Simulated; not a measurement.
## Single-point calculation of Li$_{2}$PdH$_{2}$

The run: single-point calculation of Li$_{2}$PdH$_{2}$ (I4/mmm, 5 atoms in the cell). Method and program: DFT PBE, scalar-relativistic, plane waves, PAW, no spin polarisation.

The structure derives from a Materials Project entry. It belongs to a series of runs on one base structure; here: structure listed in a database for this formula (I4/mmm, No. 139). Figures and captions count atoms from 1; the log counts them from 0 in places.

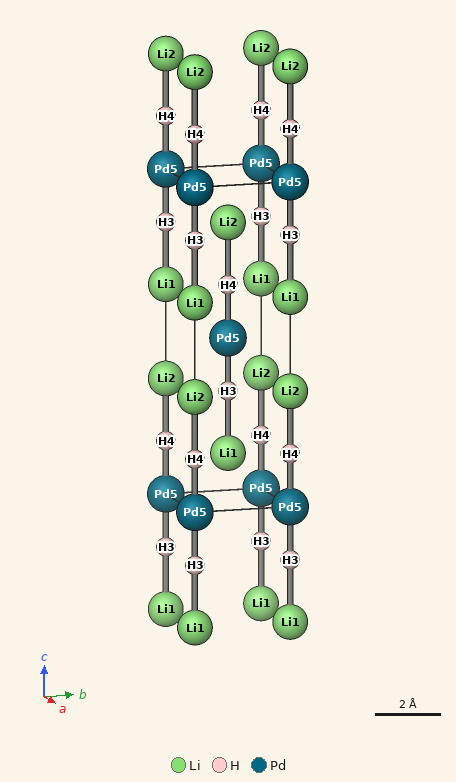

Fig. 1: The structure (ball-and-stick view of the cell 2 times as large as that of the calculation, set on its symmetry axes, seen slightly off an axis; atoms are numbered from 1 in the order of the input). An atom can appear more than once, as a periodic image.

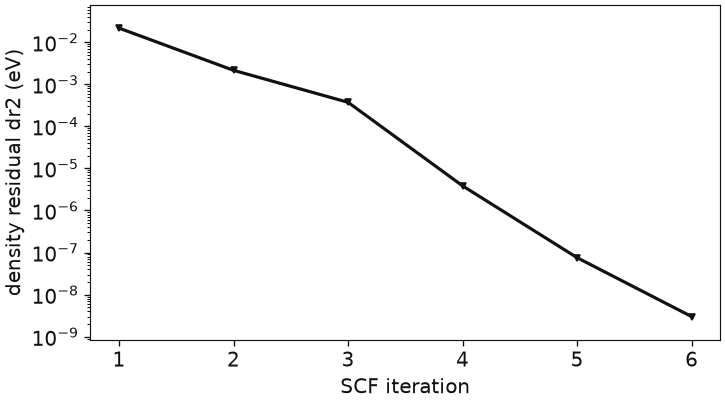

Fig. 2: Convergence of the self-consistent field: density residual dr2 against the SCF iteration. The residual falls at every step.

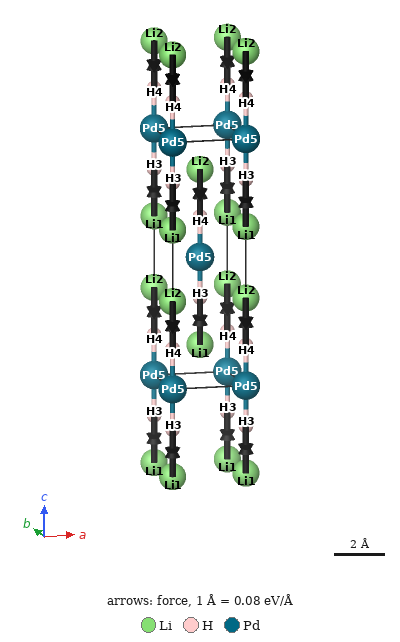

Fig. 3: Forces on the atoms as black arrows (ball-and-stick view of the cell 2 times as large as that of the calculation, set on its symmetry axes, seen slightly off an axis; atoms are numbered from 1 in the order of the input). The largest act on Li1, Li2 (0.11 eV/Å); H3, H4 (0.10 eV/Å). The geometry is not a stationary point of this energy.

The input and output of the run follow.

## Input file
```yaml
crystal:
  lattice:
    - [-1.53942953, 1.53942953, 5.11877305]
    - [1.53942953, -1.53942953, 5.11877305]
    - [1.53942953, 1.53942953, -5.11877305]
  atoms:
    - { symbol: Li, position: [0.64517055, 0.64517055, 0.0] }
    - { symbol: Li, position: [0.35482945, 0.35482945, 0.0] }
    - { symbol: H, position: [0.83666128, 0.83666128, 0.0] }
    - { symbol: H, position: [0.16333872, 0.16333872, 0.0] }
    - { symbol: Pd, position: [0.0, 0.0, 0.0] }
basis:
  ecutwfc: 420
kpoints:
  mp_grid: { grid: [8, 8, 8] }
hamiltonian:
  xc: pbe
scf:
  occupations: { method: gaussian, width: 0.1 }
  lower_state_search: "off"
output:
  forces: true
  stress: true
  eigenvalues: true
```

Command:
```bash
dft run input.yaml --threads 1 --pin off --max-ram 2560MiB --backend cpu --events-out ev --progress --plain --runs-dir out
```

## The program's output
```
basis.fft_grid_basis auto: the FFT boxes are laid along the combinations [[1, 0, 1], [0, 1, 1], [0, 0, 1]] of the cell's own vectors, 3.079, 3.079 and 5.563 Å long. The dense box has 24×24×40 points. Along the cell's own vectors, as sized, it would have 40×40×40, 2.78 times as many. Of the 16 symmetry operations that the crystal satisfies within crystal.symmetry.tolerance (time reversal apart; of a slab, those that keep its plane) the dense box along the cell's own vectors carries 16, and the one as laid loses 12 of those. basis.fft_grid_basis: typed keeps the cell's own vectors: state it where this run's energies or levels are differenced outside the engine with another run's, or held beside a run that keeps those vectors.
Engine: dft, aarch64-unknown-linux-gnu
Pseudopotentials: kind: paw
Pseudopotential: Li, paw, valence charge 3, recommended cutoff 420 eV (normal), Li.paw
Pseudopotential: H, paw, valence charge 1, recommended cutoff 420 eV (normal), H.paw
Pseudopotential: Pd, paw, valence charge 18, recommended cutoff 420 eV (normal), Pd.paw
Functional definition: PBE
  parameter kappa = 0.804
  parameter beta = 0.06672455060314922
  exchange = pbe_x(kappa = kappa, mu = beta*pi^2/3)
  correlation = pbe_c(beta = beta)
Crystal: 5 atoms, lattice volume = 48.523 Å³
Basis set: ecut = 420 eV, 957 PW (Γ), FFT grids on a1+a3, a2+a3, a3, exchange–correlation on 48×48×80 points (8 copies of the dense FFT grid, shifted against one another)
Bands: 18, of which v1, the nominal top of the filled ones, is band 13 counted from 1 (12 counted from 0)
Symmetry: 16 space group operations
Space group: I4/mmm (ITA 139), of the structure as read, at distance tolerance 3.6e-5 Å
k-points: 59 of 512
Non-local potential: Li, projectors of the file, l = 0: 3, l = 1: 2, l = 2: 1
Non-local potential: H, projectors of the file, l = 0: 2, l = 1: 1
Non-local potential: Pd, projectors of the file, l = 0: 2, l = 1: 2, l = 2: 2, l = 3: 1
PAW form: soft (Blöchl's): semilocal exchange-correlation on the pseudo side does not see the compensation charge
PAW one-centre angular grid: Li, 110 points (default); XC on 64 Gauss nodes
PAW one-centre angular grid: H, 110 points (default); XC on 64 Gauss nodes
PAW one-centre angular grid: Pd, 590 points (default); XC on 64 Gauss nodes
Initial density: superposition of atomic densities (neutral atoms: chi_scale 0, normalization atom), corrected by the library's trained network
Initial wavefunctions: pseudopotential atomic-orbital guess
Functional: x = pbe(κ = 0.804, μ = 0.2195149727645171), c = pbe(β = 0.06672455060314922)
SCF iter   1: F=—  HF=-7416.131936 eV  |F-HF|=—  |Δ(HF+E_count)|=         —  Δρ=5.84e-3  dr2=2.17e-2  ethr=1.77e-3  ⟨swp⟩=4.5  Hψ=4813  notcnv=0
preconditioner: auto → none  [insulator: Δε(μ)=0.192 eV  Ē_g=9.091 eV  σ=0.100 eV  W_gap=0.60  n_scr=12 (ndim 8)  ℏωp=19.9 eV  f_vac=0.000  D(μ)=0.55/eV (n_scr^D=2)  ε∞_Penn≈5.8]
SCF iter   2: F=—  HF=-7416.128973 eV  |F-HF|=—  |Δ(HF+E_count)|=   2.96e-3  Δρ=1.58e-3  dr2=2.15e-3  ethr=8.36e-5  ⟨swp⟩=1.0  Hψ=1536  notcnv=0
SCF iter   3: F=—  HF=-7416.128603 eV  |F-HF|=—  |Δ(HF+E_count)|=   3.70e-4  Δρ=7.96e-4  dr2=3.73e-4  ethr=8.27e-6  ⟨swp⟩=2.4  Hψ=1374  notcnv=0
SCF iter   4: F=—  HF=-7416.128558 eV  |F-HF|=—  |Δ(HF+E_count)|=   4.48e-5  Δρ=1.20e-4  dr2=3.85e-6  ethr=1.43e-6  ⟨swp⟩=2.0  Hψ=1266  notcnv=0
SCF iter   5: F=—  HF=-7416.128519 eV  |F-HF|=—  |Δ(HF+E_count)|=   3.97e-5  Δρ=1.27e-5  dr2=7.54e-8  ethr=1.48e-8  ⟨swp⟩=2.4  Hψ=1650  notcnv=0
SCF iter   6: F=-7416.128519 eV  HF=-7416.128519 eV  |F-HF|=1.57e-9  |Δ(HF+E_count)|=   3.50e-8  Δρ=2.65e-6  dr2=3.00e-9  ethr=2.90e-10  ⟨swp⟩=4.9  Hψ=4133  notcnv=0
SCF 1 converged in 6 iterations: F = -7416.128519 eV  dr2 = 3.00e-9
  greatest PAW one-centre occupation: 1.000 electrons in one spin orbital (limit 2), on the Li atom at site 1 (counted from 0), in its partial waves of l = 0
SCF converged after 6 iterations
Free energy (F): -7416.128519 eV
Harris-Foulkes:  -7416.128519 eV  (|F-HF|=1.57e-9)
Internal energy: -7416.125622 eV  (E = F + TS)
E sigma→0 (E₀):  -7416.127071 eV
Entropy (-TS):   -0.002896 eV (-0.579 meV/atom)
Fermi energy:    7.790910 eV
--- Per-component energies (eV) ---
  E_band       = -500.845826
  E_kinetic    = 588.124283
  E_local      = -3402.612037  (includes V_loc(G=0)·N_el)
  E_nonlocal   = 152.854980
  E_hartree    = 1391.229382
  E_xc         = -209.782865
  E_vxc        = -264.704703  (∫ρ·V_xc dr)
  E_paw        = -3793.675518  (= ΣΔE_a)
  E_vpaw       = -356.968354  (= ΣTr[D̂ρ^β])
  E_aug_tail   = -0.002053  (compensation charges beyond the density's cutoff)
  E_ewald      = -2142.261796
  E_smearing   = -0.002896  (= −TS)
  E_closure    = -0.000000  (closes the sum)
  Σ components = -7416.128519   (vs F -7416.128519, Δ=0.00e0)
--- Forces (eV/Å), atoms counted from 1 ---
  atom   1  Li    -0.00000000     0.00000000     0.10767886
  atom   2  Li    -0.00000000     0.00000000    -0.10767886
  atom   3  H      0.00000000     0.00000000    -0.10391911
  atom   4  H     -0.00000000     0.00000000     0.10391911
  atom   5  Pd    -0.00000000     0.00000000     0.00000000
  max |Σ_I F_I| component: 5.55e-17 eV/Å
--- Stress (GPa, compression-positive) ---
        1.784608       0.000000       0.000000
        0.000000       1.784608      -0.000000
        0.000000      -0.000000       2.303362
  P = ⅓ Tr σ = 1.9575 GPa (19.575 kbar)
--- Band table (eV; the first three rows and the last of 59) ---
  k-point 0: bands = ["-76.6572", "-42.6876", "-42.2330", "-42.2330", "-38.1922", "-38.1722", "-0.2926", "3.1016", "4.0727", "4.2059", "5.3349", "5.3349", "6.1899", "7.9915", "15.8884", "16.6590", "16.6590", "17.0447"]
  k-point 1: bands = ["-76.6561", "-42.6858", "-42.2418", "-42.2412", "-38.1888", "-38.1718", "-0.0461", "3.5263", "4.0410", "4.4335", "5.1518", "5.3158", "5.9216", "8.2604", "14.7534", "15.2272", "15.3813", "15.7929"]
  k-point 2: bands = ["-76.6535", "-42.6815", "-42.2623", "-42.2611", "-38.1814", "-38.1706", "0.6241", "4.0297", "4.4555", "4.7126", "5.1046", "5.2490", "5.4172", "9.2702", "12.7711", "12.8900", "14.3253", "15.0414"]
  k-point 58: bands = ["-76.6572", "-42.6878", "-42.2330", "-42.2330", "-38.1856", "-38.1786", "1.0899", "1.2328", "3.1260", "4.1999", "5.3651", "5.3651", "6.1903", "12.8148", "13.1544", "14.9681", "14.9681", "18.1966"]
```

## Summary

```tsv
quantity	value
outcome	converged
space group (tolerance 0.01 Å)	I4/mmm (139)
electrons treated	26
free energy	−7416.1285 eV
Fermi energy	7.791 eV
gap on the k-point mesh	none (metallic)
pressure	1.96 GPa
largest force (length of the vector)	0.108 eV/Å
hardware	1 thread of Arm Neoverse V1, 112 GiB of memory available, shared host
wall time	2.9 s
peak memory	0.33 GiB
```
